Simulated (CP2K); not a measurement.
**HNC (hydrogen isocyanide): PM6**

What is the vertical electron affinity of HNC (hydrogen isocyanide) at PM6? 

The calculation is run with CP2K 2026.2.

**Measured values to compare with.**

NIST CCCBDB quotes, for the gas: dipole moment 3.05 D.

The results are compared with them further down.

## Step 1: Starting point

The species is HNC (3 atoms), meant as a singlet with charge 0. As SMILES, `[C-]#[NH+]`. The shape is that of a PBE0-D4/def2-TZVP optimisation.

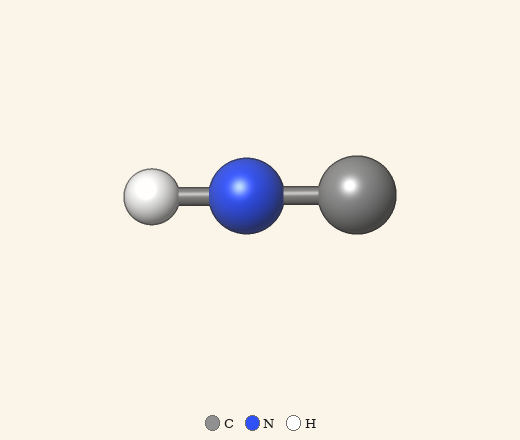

Viewed from a chosen angle; carbon grey, nitrogen blue, hydrogen white.

## Step 2: The energy at PM6

The input, qs.inp:

```
&global
   project_name qs
   run_type ENERGY
   print_level MEDIUM
&end global

&force_eval
   method QUICKSTEP
   &dft
      &qs
         method PM6
         eps_default 1.0E-10
         &se
            &coulomb
               cutoff [angstrom] 50
               rc_range [angstrom] 0
            &end coulomb
            &exchange
               cutoff [angstrom] 50
               rc_range [angstrom] 0
            &end exchange
         &end se
      &end qs
      &poisson
         periodic NONE
         poisson_solver ANALYTIC
      &end poisson
      ! self-consistent field
      &scf
         scf_guess ATOMIC
         eps_scf 1.0E-06
         max_scf 100
         added_mos 4
         &diagonalization
            algorithm STANDARD
         &end diagonalization
         &mixing
            method DIRECT_P_MIXING
            alpha 0.4
         &end mixing
      &end scf
      ! extra output
      &print
         &moments
            periodic F
            reference COM
            max_moment 1
         &end moments
         &mo ON
            energies T
            occupation_numbers T
            ndigits 6
            &each
               qs_scf 0
            &end each
            add_last NUMERIC
         &end mo
         &hirshfeld OFF
         &end hirshfeld
      &end print
   &end dft
   ! atoms, cell and kinds
   &subsys
      &cell
         abc 17.2 17.7 16.5
         periodic NONE
      &end cell
      &coord
         UNIT bohr
         C     -1.1781875     1.6696108    -0.4564444
         N      0.0593563    -0.0832802     0.0230547
         H      1.1188312    -1.5863306     0.4333898
      &end coord
      &topology
         &center_coordinates
         &end center_coordinates
      &end topology
   &end subsys
&end force_eval
```

Run with:

```
$ OMP_NUM_THREADS=1 cp2k.psmp -i qs.inp > qs.out 2>&1
```

The log of the run:

```text
CP2K| version string:                                       CP2K version 2026.2
[...]
 GLOBAL| Method name                                                        CP2K
[...]
 GLOBAL| Run type                                                         ENERGY
[...]
                             - Atoms:                                          3
[...]
                             - Spherical basis functions:                      9
[...]
 Number of electrons:                                                         10
[...]
     1 P_Mix/Diag. 0.40E+00    0.0     0.89333606        -8.8408172178 -8.84E+00
[...]
    15 DIIS/Diag.  0.25E-07    0.0     0.00000003       -11.5372069836 -1.20E-12
  *** SCF run converged in    15 steps ***
  Core-core repulsion energy [eV]:                            272.00064126748129
  Core Hamiltonian energy [eV]:                              -507.32936968475497
  Two-electron integral energy [eV]:                         -157.22927889188884
  Electronic energy [eV]:                                    -585.94400913069944
  Total energy [eV]:                                         -313.94336786321810
  Atomic reference energy [eV]:                               315.96997345722474
  Heat of formation [kcal/mol]:                                46.73463893976119
[...]
 SE_DIPOLE| Moment [Debye]         -1.42769332       2.02523982      -0.55295997
 SE_DIPOLE| Derivative [a.u.]       0.00000000       0.00000000       0.00000000
 ENERGY| Total FORCE_EVAL ( QS ) energy [hartree]            -11.537206983597667
[...]
```

Wall time 0.2 s (1 thread of Arm Neoverse V2, shared host).

## Step 3: The doublet anion, same level

The input, molecule.inp:

```
&GLOBAL
    PROJECT molecule
    RUN_TYPE ENERGY
    PRINT_LEVEL MEDIUM
&END GLOBAL

&FORCE_EVAL
    METHOD QS
    &DFT
        CHARGE -1
        MULTIPLICITY 2
        UNRESTRICTED_KOHN_SHAM T
        ! Quickstep
        &QS
            METHOD PM6
            EPS_DEFAULT 1.0E-10
            &SE
                &COULOMB
                    CUTOFF [angstrom] 50
                    RC_RANGE [angstrom] 0
                &END COULOMB
                &EXCHANGE
                    CUTOFF [angstrom] 50
                    RC_RANGE [angstrom] 0
                &END EXCHANGE
            &END SE
        &END QS
        ! isolated system
        &POISSON
            PERIODIC NONE
            POISSON_SOLVER ANALYTIC
        &END POISSON
        &SCF
            SCF_GUESS ATOMIC
            EPS_SCF 1.0E-06
            MAX_SCF 100
            ADDED_MOS 4
            &DIAGONALIZATION
                ALGORITHM STANDARD
            &END DIAGONALIZATION
            &MIXING
                METHOD DIRECT_P_MIXING
                ALPHA 0.4
            &END MIXING
        &END SCF
        &PRINT
            &MOMENTS
                PERIODIC F
                REFERENCE COM
                MAX_MOMENT 1
            &END MOMENTS
            &MO ON
                ENERGIES T
                OCCUPATION_NUMBERS T
                NDIGITS 6
                &EACH
                    QS_SCF 0
                &END EACH
                ADD_LAST NUMERIC
            &END MO
            &HIRSHFELD OFF
            &END HIRSHFELD
        &END PRINT
    &END DFT
    ! structure
    &SUBSYS
        ! vacuum box
        &CELL
            ABC 17.2 17.7 16.5
            PERIODIC NONE
        &END CELL
        &COORD
            UNIT bohr
            C     -1.1781875     1.6696108    -0.4564444
            N      0.0593563    -0.0832802     0.0230547
            H      1.1188312    -1.5863306     0.4333898
        &END COORD
        &TOPOLOGY
            &CENTER_COORDINATES
            &END CENTER_COORDINATES
        &END TOPOLOGY
    &END SUBSYS
&END FORCE_EVAL
```

Run with:

```
$ OMP_NUM_THREADS=1 cp2k.psmp -i molecule.inp > molecule.out 2>&1
```

The log of the run:

```text
CP2K| version string:                                       CP2K version 2026.2
[...]
 GLOBAL| Method name                                                        CP2K
[...]
 GLOBAL| Run type                                                         ENERGY
[...]
 *** WARNING in qs_environment.F:2210 :: More added MOs requested than     ***
 *** available. The full set of unoccupied MOs will be used. Use           ***
 *** 'ADDED_MOS -1' to always use all available MOs and to get rid of this ***
[...]
                             - Atoms:                                          3
[...]
                             - Spherical basis functions:                      9
[...]
 Number of electrons:                                                          6
[...]
     1 P_Mix/Diag. 0.40E+00    0.0     0.45337927        -9.0011688179 -9.00E+00
[...]
    19 DIIS/Diag.  0.63E-06    0.0     0.00000093       -11.4555131111 -6.01E-12
  *** SCF run converged in    19 steps ***
  Core-core repulsion energy [eV]:                            272.00064126748129
  Core Hamiltonian energy [eV]:                              -544.53540292469575
  Two-electron integral energy [eV]:                          -78.37120576704019
  Electronic energy [eV]:                                    -583.72100580821575
  Total energy [eV]:                                         -311.72036454073452
  Atomic reference energy [eV]:                               315.96997345722474
  Heat of formation [kcal/mol]:                                97.99831744997569
[...]
 SE_DIPOLE| Moment [Debye]         -2.20628710       3.13136156      -0.85439941
 SE_DIPOLE| Derivative [a.u.]       0.00000000       0.00000000       0.00000000
 ENERGY| Total FORCE_EVAL ( QS ) energy [hartree]            -11.455513111128628
[...]
```

It took 0.22 s on 1 thread of Arm Neoverse V2, shared host.

## Step 4: Results

At PM6:

```
                                         quantity          value
                        singlet HNC: total energy   -11.53721 Eh
                       singlet HNC: dipole moment         2.54 D
                         singlet HNC: HOMO energy      -11.82 eV
                         singlet HNC: LUMO energy        2.35 eV
                       singlet HNC: HOMO–LUMO gap       14.17 eV
                   singlet HNC: heat of formation  46.7 kcal/mol
                      doublet anion: total energy   -11.45551 Eh
doublet anion: HOMO energy (highest over α and β)        2.10 eV
 doublet anion: LUMO energy (lowest over α and β)       10.66 eV
                 doublet anion: heat of formation  98.0 kcal/mol
vertical electron affinity (to the doublet anion)      -2.223 eV
```

**Reading.** The anion lies 2.22 eV (214 kJ/mol) above the neutral: the electron isn't bound at this level. The measured dipole moment is 3.05 D (NIST CCCBDB); the computed value is 0.51 D (17 %) too low. The HOMO (doublet anion) lies at positive energy, 2.10 eV: the electron is unbound at this level or held by a compact basis; values depend on the basis.
